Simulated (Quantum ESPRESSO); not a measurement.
## Single-point calculation of Ti

Ti (Fmmm, 1 atom in the cell), computed with Kohn-Sham DFT of a periodic cell, PBE, SSSP 1.3 efficiency PBE, no spin polarisation (Quantum ESPRESSO 7.5).

The structure derives from an entry of the Crystallography Open Database.

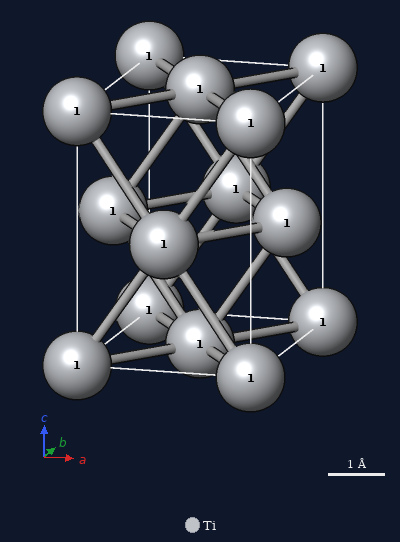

Fig. 1: The structure as given in the input (ball-and-stick view of the cell 4 times as large as that of the calculation, set on its symmetry axes, seen slightly off an axis; atoms are numbered from 1 in the order of the input). An atom can appear more than once, as a periodic image. Near neighbours in the periodic cell (some may lie outside the picture): Ti has 8 Ti at 2.80 to 2.88 Å.

## Input file
```
&CONTROL
  calculation = 'scf'
  prefix = 'pwscf'
  outdir = './tmp'
  pseudo_dir = './pseudo'
  tprnfor = .true.
  tstress = .true.
  disk_io = 'nowf'
/
&SYSTEM
  ibrav = 0
  nat = 1
  ntyp = 1
  ecutwfc = 55
  ecutrho = 440
  nbnd = 12
  occupations = 'smearing'
  smearing = 'fd'
  degauss = 0.00367493
/
&ELECTRONS
  conv_thr = 2d-10
  electron_maxstep = 120
  mixing_beta = 0.5
/
ATOMIC_SPECIES
Ti    47.8670 ti_pbe_v1.4.uspp.F.UPF
CELL_PARAMETERS angstrom
  -1.6081800000    1.6081800000    1.6410000000
   1.6081800000   -1.6081800000    1.6410000000
   1.6738200000    1.6738200000   -1.6410000000
ATOMIC_POSITIONS angstrom
Ti     0.0000000000    0.0000000000    0.0000000000
K_POINTS automatic
11 11 11 0 0 0
```

Machine: 1 thread of Arm Neoverse V2, 24 GiB of memory available, shared host.

Command:
```bash
OMP_NUM_THREADS=1 pw.x -in pw.in > pw.out
```

## The program's output
```
This program is part of the open-source Quantum ESPRESSO suite
     for quantum simulation of materials; please cite
         "P. Giannozzi et al., J. Phys.:Condens. Matter 21 395502 (2009);
         "P. Giannozzi et al., J. Phys.:Condens. Matter 29 465901 (2017);
         "P. Giannozzi et al., J. Chem. Phys. 152 154105 (2020);
          URL
     in publications or presentations arising from this work. More details at

     Message from routine setup:
     using ibrav=0 with symmetry is DISCOURAGED, use correct ibrav instead

     G-vector sticks info
     --------------------
     sticks:   dense  smooth     PW     G-vecs:    dense   smooth      PW
     Sum         933     471    169                18613     6595    1457

     Using Slab Decomposition

     bravais-lattice index     =            0
     lattice parameter (alat)  =       5.2998  a.u.
     unit-cell volume          =     119.2363 (a.u.)^3
     number of atoms/cell      =            1
     number of atomic types    =            1
     number of electrons       =        12.00
     number of Kohn-Sham states=           12
     kinetic-energy cutoff     =      55.0000  Ry
     charge density cutoff     =     440.0000  Ry
     scf convergence threshold =      2.0E-10
     mixing beta               =       0.5000
     number of iterations used =            8  plain     mixing
     Exchange-correlation=  SLA  PW   PBX  PBC
                           (   1   4   3   4   0   0   0)

     celldm(1)=   5.299786  celldm(2)=   0.000000  celldm(3)=   0.000000
     celldm(4)=   0.000000  celldm(5)=   0.000000  celldm(6)=   0.000000

     crystal axes: (cart. coord. in units of alat)
               a(1) = (  -0.573423   0.573423   0.585126 )
               a(2) = (   0.573423  -0.573423   0.585126 )
               a(3) = (   0.596828   0.596828  -0.585126 )

     reciprocal axes: (cart. coord. in units 2 pi/alat)
               b(1) = ( -0.017097  0.854859  0.854517 )
               b(2) = (  0.854859 -0.017097  0.854517 )
               b(3) = (  0.837762  0.837762  0.000000 )

     PseudoPot. # 1 for Ti read from file:
     ti_pbe_v1.4.uspp.F.UPF
     Pseudo is Ultrasoft + core correction, Zval = 12.0
     Generated by new atomic code, or converted to UPF format
     Using radial grid of  851 points,  6 beta functions with:
                l(1) =   0
                l(2) =   0
                l(3) =   1
                l(4) =   1
                l(5) =   2
                l(6) =   2
     Q(r) pseudized with  6 coefficients,  rinner =    1.000   1.000   1.000
                                                       1.000   1.000

     atomic species   valence    mass     pseudopotential
     Ti               12.00    47.86700     Ti( 1.00)

      8 Sym. Ops., with inversion, found

   Cartesian axes

     site n.     atom                  positions (alat units)
         1        Ti     tau(   1) = (   0.0000000   0.0000000   0.0000000  )

     number of k points=   216  Fermi-Dirac smearing, width (Ry)=  0.0037

     Number of k-points >= 100: set verbosity='high' to print them.

     Dense  grid:    18613 G-vectors     FFT dimensions: (  36,  36,  40)

     Smooth grid:     6595 G-vectors     FFT dimensions: (  25,  25,  25)

     Check: negative core charge=   -0.000005

     Initial potential from superposition of free atoms

     starting charge      11.0000, renormalised to      12.0000

     negative rho (up, down):  1.144E-03 0.000E+00
     Starting wfcs are   10 randomized atomic wfcs +    2 random wfcs

     Self-consistent Calculation

     iteration #  1     ecut=    55.00 Ry     beta= 0.50
     Davidson diagonalization with overlap
     ethr =  1.00E-02,  avg # of iterations =  4.6

     negative rho (up, down):  1.571E-03 0.000E+00

     total energy              =    -119.05253015 Ry
     estimated scf accuracy    <       0.70146825 Ry

     iteration #  2     ecut=    55.00 Ry     beta= 0.50
     Davidson diagonalization with overlap
     ethr =  5.85E-03,  avg # of iterations =  2.0

     negative rho (up, down):  7.973E-04 0.000E+00

     total energy              =    -119.23514739 Ry
     estimated scf accuracy    <       0.03600710 Ry

     iteration #  3     ecut=    55.00 Ry     beta= 0.50
     Davidson diagonalization with overlap
     ethr =  3.00E-04,  avg # of iterations =  1.9

     negative rho (up, down):  4.651E-04 0.000E+00

     total energy              =    -119.24258185 Ry
     estimated scf accuracy    <       0.00028641 Ry

     iteration #  4     ecut=    55.00 Ry     beta= 0.50
     Davidson diagonalization with overlap
     ethr =  2.39E-06,  avg # of iterations =  4.1

     negative rho (up, down):  4.387E-04 0.000E+00

     total energy              =    -119.24263435 Ry
     estimated scf accuracy    <       0.00004198 Ry

     iteration #  5     ecut=    55.00 Ry     beta= 0.50
     Davidson diagonalization with overlap
     ethr =  3.50E-07,  avg # of iterations =  1.8

     negative rho (up, down):  4.331E-04 0.000E+00

     total energy              =    -119.24264435 Ry
     estimated scf accuracy    <       0.00000125 Ry

     iteration #  6     ecut=    55.00 Ry     beta= 0.50
     Davidson diagonalization with overlap
     ethr =  1.04E-08,  avg # of iterations =  2.0

     negative rho (up, down):  4.318E-04 0.000E+00

     total energy              =    -119.24264472 Ry
     estimated scf accuracy    <       0.00000037 Ry

     iteration #  7     ecut=    55.00 Ry     beta= 0.50
     Davidson diagonalization with overlap
     ethr =  3.04E-09,  avg # of iterations =  1.8

     negative rho (up, down):  4.318E-04 0.000E+00

     total energy              =    -119.24264480 Ry
     estimated scf accuracy    <          5.1E-10 Ry

     iteration #  8     ecut=    55.00 Ry     beta= 0.50
     Davidson diagonalization with overlap
     ethr =  4.22E-12,  avg # of iterations =  2.3

     negative rho (up, down):  4.319E-04 0.000E+00

     total energy              =    -119.24264480 Ry
     estimated scf accuracy    <          4.1E-10 Ry

     iteration #  9     ecut=    55.00 Ry     beta= 0.50
     Davidson diagonalization with overlap
     ethr =  3.39E-12,  avg # of iterations =  1.7

     negative rho (up, down):  4.319E-04 0.000E+00

     End of self-consistent calculation

     Number of k-points >= 100: set verbosity='high' to print the bands.

     the Fermi energy is    12.8778 ev

!    total energy              =    -119.24264480 Ry
     estimated scf accuracy    <          3.3E-11 Ry
     smearing contrib. (-TS)   =      -0.00157183 Ry
     internal energy E=F+TS    =    -119.24107296 Ry

     The total energy is F=E-TS. E is the sum of the following terms:
     one-electron contribution =     -41.22976438 Ry
     hartree contribution      =      24.51633799 Ry
     xc contribution           =     -18.03440640 Ry
     ewald contribution        =     -84.49324017 Ry

     convergence has been achieved in   9 iterations

     negative rho (up, down):  4.319E-04 0.000E+00

     Forces acting on atoms (cartesian axes, Ry/au):

     atom    1 type  1   force =     0.00000000    0.00000000    0.00000000

     Total force =     0.000000     Total SCF correction =     0.000000

     Computing stress (Cartesian axis) and pressure

     negative rho (up, down):  4.319E-04 0.000E+00
          total   stress  (Ry/bohr**3)                   (kbar)     P=      -24.38
  -0.00016364  -0.00008934  -0.00000000          -24.07      -13.14       -0.00
  -0.00008934  -0.00016364  -0.00000000          -13.14      -24.07       -0.00
   0.00000000  -0.00000000  -0.00016984            0.00       -0.00      -24.98

=------------------------------------------------------------------------------=
   JOB DONE.
=------------------------------------------------------------------------------=
```

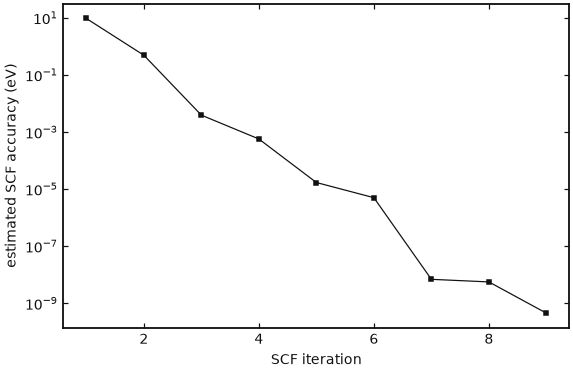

Fig. 2: Convergence of the self-consistent field: estimated SCF accuracy against the iteration. The field takes 9 iterations in all.

## Results in brief

| quantity | value |
| --- | --- |
| outcome | converged |
| space group (tolerance 0.01 Å) | Fmmm (69) |
| electrons treated | 12 |
| free energy | −1622.3788 eV |
| Fermi energy | 12.878 eV |
| gap on the k-point mesh | none (metallic) |
| pressure | −2.44 GPa |
| largest force (length of the vector) | under 0.001 eV/Å |
| wall time | 20 s |
| peak memory | 0.12 GiB |

## Notes

Notes on the run: negative rho.
